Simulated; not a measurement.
**Geometry relaxation, with input and output: FeCo3 (part 1 of 2)**

- system: FeCo3 (4 atoms in the cell)
- method: DFT PBE, scalar-relativistic, plane waves, PAW, spin-polarised

The structure derives from a Materials Project entry. It belongs to a series of runs on one base structure; here: the database's cell, atoms relaxed. Figures and captions count atoms from 1; the log counts them from 0 in places.

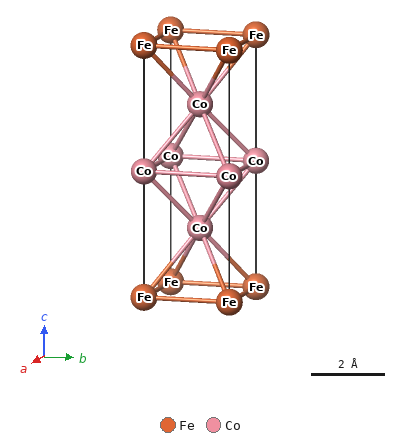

Figure 1. The input geometry (ball-and-stick view of the cell of the calculation, seen slightly off an axis). Near neighbours in the crystal (not all of them lie inside the picture): Fe has 8 Co at 2.50 Å and 4 Fe at 2.47 Å; Co has 8 Co at 2.46 to 2.47 Å and 4 Fe at 2.50 Å; Co has 12 Co at 2.46 to 2.47 Å.

## Input
```yaml
crystal:
  lattice:
    - [2.46601, 0.0, 0.0]
    - [0.0, 2.46601, 0.0]
    - [0.0, 0.0, 7.063459]
  atoms:
    - { symbol: Fe, position: [0.0, 0.0, 0.0], spin: 2.82 }
    - { symbol: Co, position: [0.5, 0.5, 0.745404], spin: 1.86 }
    - { symbol: Co, position: [0.0, 0.0, 0.5], spin: 1.92 }
    - { symbol: Co, position: [0.5, 0.5, 0.254596], spin: 1.86 }
basis:
  ecutwfc: 420
kpoints:
  mp_grid: { grid: [16, 16, 6] }
hamiltonian:
  xc: pbe
scf:
  occupations: { method: gaussian, width: 0.1 }
output:
  forces: true
  stress: true
  eigenvalues: true
  populations: true
  write_density: true
  write_potential: true
  elf: true
  volumetric_format: npy
magnetization:
  spin_polarized: true
relax:
  adjacent_minimum: "off"
  f_tol: 0.01
  max_steps: 40
```

Hardware: 1 thread of AMD EPYC (Zen 3), 32 GiB of memory available, shared host.

Launched with:
```bash
dft run input.yaml --threads 1 --pin off --max-ram 2560MiB --backend cpu --events-out ev --progress --plain --runs-dir out
```

## Log
```
Warning: output.stress: scf.convergence.dr2_threshold = 1e-7 eV (the SCF's general default) is looser than the 4e-10 eV advised for a printed stress (1e-10 eV for each atom of the cell: 4). What an SCF threshold leaves in a stress goes as its square root, and in the free energy as the threshold itself, and one threshold admits the most on a small cell: of the crystals measured, under no hybrid functional and no lock of the moments, on runs that ended without the residual-converged pass, on stresses that held no estimate of that error, the worst erred by over 100 MPa in a component at 1e-7 eV an atom and by under 5 at 1e-10. Every solve of this run answers to scf.convergence.dr2_threshold, and the tensor of one is reported: a single SCF on the reported geometry and on this run's grids (its basis.xc_grid and basis.ecutrho_ratio typed), with scf.convergence.dr2_threshold at 4e-10 eV or tighter, prints it and tightens no other solve. Else set scf.convergence.dr2_threshold to 4e-10 eV or tighter. The threshold is an SCF's pass mark: one that does not reach it within its budget of iterations ends unconverged, or closes short of it on a stop that the run arms, and scf.convergence.dr2_threshold's page says what that costs each kind of run
Engine: dft, x86_64-unknown-linux-gnu
Pseudopotentials: kind: paw
Pseudopotential: Fe, paw, valence charge 16, recommended cutoff 420 eV (normal), Fe.paw
Pseudopotential: Co, paw, valence charge 17, recommended cutoff 420 eV (normal), Co.paw
Functional definition: PBE
  parameter kappa = 0.804
  parameter beta = 0.06672455060314922
  exchange = pbe_x(kappa = kappa, mu = beta*pi^2/3)
  correlation = pbe_c(beta = beta)
Crystal: 4 atoms, lattice volume = 42.954 Å³
Basis set: ecut = 420 eV, 807 PW (Γ), exchange–correlation on 36×36×96 points (8 copies of the dense FFT grid, shifted against one another)
Bands: 46, of which v1, the nominal top of the filled ones, is band 34 counted from 1 (33 counted from 0)
Symmetry: 16 space group operations
Space group: P4/mmm (ITA 123), of the structure as read, at distance tolerance 3.5e-5 Å
Magnetic group: BNS 123.339 (UNI 999), of the structure as read, at distance tolerance 3.5e-5 Å
k-points: 180 of 1536
Non-local potential: Fe, projectors of the file, l = 0: 3, l = 1: 2, l = 2: 3, l = 3: 1
Non-local potential: Co, projectors of the file, l = 0: 3, l = 1: 2, l = 2: 3, l = 3: 1
PAW form: soft (Blöchl's): semilocal exchange-correlation on the pseudo side does not see the compensation charge
PAW one-centre angular grid: Fe, 590 points (default); XC on 64 Gauss nodes
PAW one-centre angular grid: Co, 590 points (default); XC on 64 Gauss nodes
Initial density: superposition of atomic densities (chi_scale 0.1, normalization cell)
Starting moments: Σ|m| = 8.46 μB on 4 of 4 sites
Initial wavefunctions: pseudopotential atomic-orbital guess
Functional: x = pbe(κ = 0.804, μ = 0.2195149727645171), c = pbe(β = 0.06672455060314922)
SCF iter   1: F=—  HF=-19857.689395 eV  |F-HF|=—  |Δ(HF+E_count)|=         —  Δρ=9.32e-2 (↑4.93e-2 ↓9.32e-2)  dr2=4.98e0  dr2_m=2.91e-1  M=7.699 μB ∫|m|=7.926 μB  β_m=0.30  ethr=3.10e-3  ⟨swp⟩=5.6  Hψ=53442  notcnv=0  defer=312
Mixer restart at iter 1: flushing history
preconditioner: auto → Kerker (q_TF=auto, 2.938 Å⁻¹)  [metal: Δε(μ)=0.002 eV  Ē_g=9.120 eV  σ=0.100 eV  W_gap=0.01  n_scr=18 (ndim 8)  ℏωp=33.5 eV  f_vac=0.000  D(μ)=3.89/eV (n_scr^D=56)]
spin=Collinear: Kerker preconditioning applied to the charge; magnetization (m = ρ↑ − ρ↓) channel mixes plain (no charge-response kernel on spin).
SCF iter   2: F=—  HF=-19856.165931 eV  |F-HF|=—  |Δ(HF+E_count)|=    1.52e0  Δρ=3.87e-2 (↑1.52e-2 ↓3.87e-2)  dr2=4.08e-1  dr2_m=2.18e-1  M=7.723 μB ∫|m|=8.016 μB  β_m=0.36  ethr=3.10e-3  ⟨swp⟩=2.3  Hψ=27166  notcnv=0  defer=1633
SCF iter   3: F=—  HF=-19857.356117 eV  |F-HF|=—  |Δ(HF+E_count)|=    1.19e0  Δρ=1.82e-2 (↑1.82e-2 ↓1.24e-2)  dr2=3.59e-2  dr2_m=7.03e-2  M=7.627 μB ∫|m|=8.007 μB  β_m=0.57  ethr=6.08e-4  ⟨swp⟩=2.0  Hψ=20721  notcnv=0  defer=1635
SCF iter   4: F=—  HF=-19858.544274 eV  |F-HF|=—  |Δ(HF+E_count)|=         —  Δρ=1.50e-2 (↑1.16e-2 ↓1.50e-2)  dr2=1.62e-1  dr2_m=7.58e-3  M=7.385 μB ∫|m|=7.849 μB  β_m=0.57  ethr=5.36e-5  ⟨swp⟩=2.0  Hψ=31773  notcnv=0  defer=1633
Mixer restart at iter 4: flushing history
SCF iter   5: F=—  HF=-19858.764837 eV  |F-HF|=—  |Δ(HF+E_count)|=   2.21e-1  Δρ=4.80e-3 (↑4.25e-3 ↓4.80e-3)  dr2=1.52e-2  dr2_m=2.69e-3  M=7.354 μB ∫|m|=7.843 μB  β_m=0.61  ethr=5.36e-5  ⟨swp⟩=2.0  Hψ=32617  notcnv=0  defer=1634
SCF iter   6: F=—  HF=-19858.804427 eV  |F-HF|=—  |Δ(HF+E_count)|=   3.96e-2  Δρ=6.59e-3 (↑4.34e-3 ↓6.59e-3)  dr2=3.91e-2  dr2_m=1.24e-3  M=7.323 μB ∫|m|=7.826 μB  β_m=0.81  ethr=2.28e-5  ⟨swp⟩=2.0  Hψ=28127  notcnv=0  defer=1645
SCF iter   7: F=—  HF=-19858.813959 eV  |F-HF|=—  |Δ(HF+E_count)|=   9.53e-3  Δρ=3.22e-3 (↑2.01e-3 ↓3.22e-3)  dr2=6.91e-3  dr2_m=2.27e-4  M=7.303 μB ∫|m|=7.824 μB  β_m=0.76  ethr=2.28e-5  ⟨swp⟩=2.0  Hψ=31633  notcnv=0  defer=1638
SCF iter   8: F=—  HF=-19858.816717 eV  |F-HF|=—  |Δ(HF+E_count)|=   2.76e-3  Δρ=2.53e-3 (↑1.99e-3 ↓2.53e-3)  dr2=3.88e-3  dr2_m=3.14e-4  M=7.300 μB ∫|m|=7.819 μB  β_m=0.88  ethr=1.03e-5  ⟨swp⟩=2.1  Hψ=23728  notcnv=0  defer=1646
SCF iter   9: F=—  HF=-19858.816765 eV  |F-HF|=—  |Δ(HF+E_count)|=   4.79e-5  Δρ=5.87e-4 (↑5.72e-4 ↓5.87e-4)  dr2=6.04e-4  dr2_m=7.46e-6  M=7.307 μB ∫|m|=7.825 μB  β_m=0.89  ethr=5.79e-6  ⟨swp⟩=2.0  Hψ=22887  notcnv=0  defer=1638
SCF iter  10: F=—  HF=-19858.816753 eV  |F-HF|=—  |Δ(HF+E_count)|=   1.19e-5  Δρ=2.63e-4 (↑2.41e-4 ↓2.63e-4)  dr2=9.72e-5  dr2_m=1.73e-7  M=7.303 μB ∫|m|=7.822 μB  β_m=0.76  ethr=9.02e-7  ⟨swp⟩=2.0  Hψ=22003  notcnv=0  defer=1642
SCF iter  11: F=—  HF=-19858.816741 eV  |F-HF|=—  |Δ(HF+E_count)|=   1.21e-5  Δρ=2.19e-4 (↑1.61e-4 ↓2.19e-4)  dr2=3.98e-5  dr2_m=1.42e-6  M=7.302 μB ∫|m|=7.821 μB  β_m=0.61  ethr=1.45e-7  ⟨swp⟩=2.0  Hψ=22188  notcnv=0  defer=1643
SCF iter  12: F=—  HF=-19858.816744 eV  |F-HF|=—  |Δ(HF+E_count)|=   2.88e-6  Δρ=8.53e-5 (↑6.39e-5 ↓8.53e-5)  dr2=5.01e-6  dr2_m=5.36e-7  M=7.302 μB ∫|m|=7.821 μB  β_m=0.81  ethr=5.94e-8  ⟨swp⟩=2.0  Hψ=21587  notcnv=0  defer=1643
SCF iter  13: F=—  HF=-19858.816746 eV  |F-HF|=—  |Δ(HF+E_count)|=   1.55e-6  Δρ=4.68e-5 (↑3.13e-5 ↓4.68e-5)  dr2=1.58e-6  dr2_m=1.20e-7  M=7.303 μB ∫|m|=7.822 μB  β_m=0.90  ethr=7.48e-9  ⟨swp⟩=2.0  Hψ=23780  notcnv=0  defer=1642
SCF iter  14: F=-19858.816746 eV  HF=-19858.816746 eV  |F-HF|=2.18e-7  |Δ(HF+E_count)|=   1.27e-7  Δρ=1.54e-5 (↑1.07e-5 ↓1.54e-5)  dr2=2.30e-7  dr2_m=7.07e-9  M=7.303 μB ∫|m|=7.821 μB  ethr=2.37e-9  ⟨swp⟩=11.0  Hψ=111824  notcnv=0
SCF 1 converged in 14 iterations: F = -19858.816746 eV  dr2 = 2.30e-7
  greatest PAW one-centre occupation: 1.002 electrons in one spin orbital (limit 2), on the Fe atom at site 0 (counted from 0), in its partial waves of l = 1
relax step   1: F+E_penalty+E_count = -19858.81674556 eV  Δ(F+E_penalty+E_count) = +0.000e0 eV  max|allowed force component| = 1.535e-1 eV/Å  Δτ_max = 0.0000 Å  (14 SCF iters, dr2 threshold 2.50e-6 eV, accepted)
Initial density: handed on by an earlier stage of this run
Starting moments: Σ|m| = 8.46 μB on 4 of 4 sites; this step starts from the density that it was given
Initial wavefunctions: those handed on with the density
iter 1 solved again at ethr=6.43e-7 eV; its pass at ethr=3.10e-3 eV (dr2=4.31e-4 eV) is discarded
SCF iter   1: F=—  HF=-19858.818067 eV  |F-HF|=—  |Δ(HF+E_count)|=         —  Δρ=8.75e-4 (↑8.74e-4 ↓8.75e-4)  dr2=3.91e-4  dr2_m=2.34e-4  M=7.307 μB ∫|m|=7.827 μB  β_m=0.65  ethr=6.43e-7  ⟨swp⟩=2.0  Hψ=46060  notcnv=0  defer=1642
preconditioner: auto → none  [metal: Δε(μ)=0.001 eV  Ē_g=9.418 eV  σ=0.100 eV  W_gap=0.00  n_scr=4 (ndim 8)  ℏωp=33.5 eV  f_vac=0.000  D(μ)=4.10/eV (n_scr^D=56)]
SCF iter   2: F=—  HF=-19858.818266 eV  |F-HF|=—  |Δ(HF+E_count)|=   1.99e-4  Δρ=4.69e-4 (↑4.69e-4 ↓4.34e-4)  dr2=1.08e-3  dr2_m=2.90e-5  M=7.307 μB ∫|m|=7.827 μB  β_m=0.33  ethr=5.84e-7  ⟨swp⟩=2.2  Hψ=24426  notcnv=0  defer=1638
SCF iter   3: F=—  HF=-19858.818019 eV  |F-HF|=—  |Δ(HF+E_count)|=   2.46e-4  Δρ=4.42e-4 (↑2.62e-4 ↓4.42e-4)  dr2=7.43e-5  dr2_m=4.39e-5  M=7.307 μB ∫|m|=7.826 μB  β_m=0.34  ethr=5.84e-7  ⟨swp⟩=2.0  Hψ=22102  notcnv=0  defer=1641
SCF iter   4: F=—  HF=-19858.818053 eV  |F-HF|=—  |Δ(HF+E_count)|=   3.36e-5  Δρ=2.19e-4 (↑2.06e-4 ↓2.19e-4)  dr2=1.11e-6  dr2_m=1.68e-5  M=7.307 μB ∫|m|=7.827 μB  β_m=0.39  ethr=1.11e-7  ⟨swp⟩=2.2  Hψ=21005  notcnv=0  defer=1640
SCF iter   5: F=—  HF=-19858.818070 eV  |F-HF|=—  |Δ(HF+E_count)|=   1.74e-5  Δρ=1.21e-4 (↑6.56e-5 ↓1.21e-4)  dr2=3.65e-6  dr2_m=3.22e-6  M=7.307 μB ∫|m|=7.827 μB  β_m=0.70  ethr=1.66e-9  ⟨swp⟩=2.0  Hψ=28632  notcnv=0  defer=1640
SCF iter   6: F=—  HF=-19858.818083 eV  |F-HF|=—  |Δ(HF+E_count)|=   1.22e-5  Δρ=8.10e-5 (↑8.10e-5 ↓4.69e-5)  dr2=3.18e-6  dr2_m=2.76e-7  M=7.307 μB ∫|m|=7.827 μB  β_m=0.57  ethr=1.66e-9  ⟨swp⟩=2.3  Hψ=29459  notcnv=0  defer=1640
SCF iter   7: F=—  HF=-19858.818082 eV  |F-HF|=—  |Δ(HF+E_count)|=   9.89e-7  Δρ=2.67e-5 (↑2.67e-5 ↓1.49e-5)  dr2=2.63e-7  dr2_m=9.47e-8  M=7.307 μB ∫|m|=7.827 μB  β_m=0.60  ethr=1.66e-9  ⟨swp⟩=2.0  Hψ=28545  notcnv=0  defer=1640
SCF iter   8: F=-19858.818081 eV  HF=-19858.818082 eV  |F-HF|=6.02e-7  |Δ(HF+E_count)|=   2.37e-8  Δρ=3.13e-5 (↑1.23e-5 ↓3.13e-5)  dr2=6.56e-7  dr2_m=6.48e-8  M=7.307 μB ∫|m|=7.827 μB  ethr=3.92e-10  ⟨swp⟩=10.4  Hψ=105089  notcnv=0
SCF 2 converged in 8 iterations: F = -19858.818081 eV  dr2 = 6.56e-7
relax step   2: F+E_penalty+E_count = -19858.81808103 eV  Δ(F+E_penalty+E_count) = -1.335e-3 eV  max|allowed force component| = 9.549e-2 eV/Å  Δτ_max = 0.0054 Å  (8 SCF iters, dr2 threshold 1.47e-6 eV, accepted)
SCF iter   1: F=—  HF=-19858.818880 eV  |F-HF|=—  |Δ(HF+E_count)|=         —  Δρ=1.45e-3 (↑1.45e-3 ↓1.44e-3)  dr2=1.07e-3  dr2_m=6.34e-4  M=7.315 μB ∫|m|=7.836 μB  β_m=0.65  ethr=1.58e-5  ⟨swp⟩=2.7  Hψ=32058  notcnv=0  defer=1654
preconditioner: auto → none  [metal: Δε(μ)=0.003 eV  Ē_g=9.419 eV  σ=0.100 eV  W_gap=0.02  n_scr=4 (ndim 8)  ℏωp=33.5 eV  f_vac=0.000  D(μ)=4.07/eV (n_scr^D=56)]
SCF iter   2: F=—  HF=-19858.819415 eV  |F-HF|=—  |Δ(HF+E_count)|=   5.34e-4  Δρ=7.90e-4 (↑7.90e-4 ↓7.19e-4)  dr2=2.88e-3  dr2_m=7.86e-5  M=7.314 μB ∫|m|=7.835 μB  β_m=0.33  ethr=1.59e-6  ⟨swp⟩=2.2  Hψ=26946  notcnv=0  defer=1651
SCF iter   3: F=—  HF=-19858.818750 eV  |F-HF|=—  |Δ(HF+E_count)|=   6.64e-4  Δρ=7.25e-4 (↑4.28e-4 ↓7.25e-4)  dr2=1.98e-4  dr2_m=1.18e-4  M=7.313 μB ∫|m|=7.835 μB  β_m=0.35  ethr=1.59e-6  ⟨swp⟩=2.0  Hψ=22105  notcnv=0  defer=1651
SCF iter   4: F=—  HF=-19858.818842 eV  |F-HF|=—  |Δ(HF+E_count)|=   9.17e-5  Δρ=3.60e-4 (↑3.42e-4 ↓3.60e-4)  dr2=3.20e-6  dr2_m=4.57e-5  M=7.314 μB ∫|m|=7.835 μB  β_m=0.39  ethr=2.95e-7  ⟨swp⟩=2.2  Hψ=21579  notcnv=0  defer=1651
SCF iter   5: F=—  HF=-19858.818889 eV  |F-HF|=—  |Δ(HF+E_count)|=   4.66e-5  Δρ=2.01e-4 (↑1.10e-4 ↓2.01e-4)  dr2=9.96e-6  dr2_m=8.90e-6  M=7.314 μB ∫|m|=7.835 μB  β_m=0.70  ethr=4.78e-9  ⟨swp⟩=2.0  Hψ=28597  notcnv=0  defer=1651
SCF iter   6: F=—  HF=-19858.818922 eV  |F-HF|=—  |Δ(HF+E_count)|=   3.34e-5  Δρ=1.38e-4 (↑1.38e-4 ↓7.97e-5)  dr2=9.18e-6  dr2_m=8.23e-7  M=7.314 μB ∫|m|=7.835 μB  β_m=0.56  ethr=4.78e-9  ⟨swp⟩=2.2  Hψ=29217  notcnv=0  defer=1651
SCF iter   7: F=—  HF=-19858.818919 eV  |F-HF|=—  |Δ(HF+E_count)|=   2.78e-6  Δρ=4.39e-5 (↑4.39e-5 ↓2.34e-5)  dr2=6.73e-7  dr2_m=2.61e-7  M=7.314 μB ∫|m|=7.836 μB  β_m=0.61  ethr=4.78e-9  ⟨swp⟩=2.0  Hψ=28401  notcnv=0  defer=1651
SCF iter   8: F=—  HF=-19858.818919 eV  |F-HF|=—  |Δ(HF+E_count)|=   1.07e-7  Δρ=1.39e-5 (↑1.39e-5 ↓9.89e-6)  dr2=7.69e-8  dr2_m=3.33e-8  M=7.314 μB ∫|m|=7.836 μB  β_m=0.64  ethr=1.00e-9  ⟨swp⟩=2.0  Hψ=21677  notcnv=0  defer=1651
SCF iter   9: F=—  HF=-19858.818919 eV  |F-HF|=—  |Δ(HF+E_count)|=   4.09e-9  Δρ=1.14e-5 (↑1.14e-5 ↓7.33e-6)  dr2=8.46e-8  dr2_m=5.18e-9  M=7.314 μB ∫|m|=7.836 μB  β_m=0.50  ethr=1.15e-10  ⟨swp⟩=2.0  Hψ=27789  notcnv=0  defer=1651
SCF iter  10: F=-19858.818919 eV  HF=-19858.818919 eV  |F-HF|=3.56e-7  |Δ(HF+E_count)|=   5.53e-9  Δρ=1.68e-5 (↑6.22e-6 ↓1.68e-5)  dr2=3.73e-7  dr2_m=1.38e-8  M=7.314 μB ∫|m|=7.836 μB  ethr=1.15e-10  ⟨swp⟩=10.3  Hψ=102433  notcnv=0
SCF 3 converged in 10 iterations: F = -19858.818919 eV  dr2 = 3.73e-7
relax step   3: F+E_penalty+E_count = -19858.81891887 eV  Δ(F+E_penalty+E_count) = -8.378e-4 eV  max|allowed force component| = 1.191e-3 eV/Å  Δτ_max = 0.0088 Å  (10 SCF iters, dr2 threshold 5.70e-7 eV, accepted)
iter 1 solved again at ethr=2.19e-12 eV; its pass at ethr=3.10e-3 eV (dr2=1.47e-9 eV) is discarded
SCF iter   1: F=—  HF=-19858.818919 eV  |F-HF|=—  |Δ(HF+E_count)|=         —  Δρ=1.81e-6 (↑1.24e-6 ↓1.81e-6)  dr2=1.47e-9  dr2_m=5.68e-10  M=7.314 μB ∫|m|=7.836 μB  β_m=0.65  ethr=2.19e-12  ⟨swp⟩=1.5  Hψ=42032  notcnv=0
preconditioner: auto → none  [metal: Δε(μ)=0.004 eV  Ē_g=9.419 eV  σ=0.100 eV  W_gap=0.02  n_scr=4 (ndim 8)  ℏωp=33.5 eV  f_vac=0.000  D(μ)=4.08/eV (n_scr^D=56)]
SCF iter   2: F=-19858.818919 eV  HF=-19858.818919 eV  |F-HF|=3.50e-9  |Δ(HF+E_count)|=   3.17e-9  Δρ=1.68e-6 (↑1.28e-6 ↓1.68e-6)  dr2=3.79e-9  dr2_m=4.83e-10  M=7.314 μB ∫|m|=7.836 μB  ethr=2.19e-12  ⟨swp⟩=4.3  Hψ=80264  notcnv=0
SCF 4 converged in 2 iterations: F = -19858.818919 eV  dr2 = 3.79e-9
relax step   4: F+E_penalty+E_count = -19858.81891921 eV  Δ(F+E_penalty+E_count) = -3.410e-7 eV  max|allowed force component| = 8.671e-4 eV/Å  Δτ_max = 0.0000 Å  (2 SCF iters, accepted)
```

Run time: the PBE relaxation behind this (4 atoms in its input) took 2.4 min (wall time) on one thread of AMD EPYC 7R43 (Zen 3). The machine was shared with other jobs. The program was a development build.
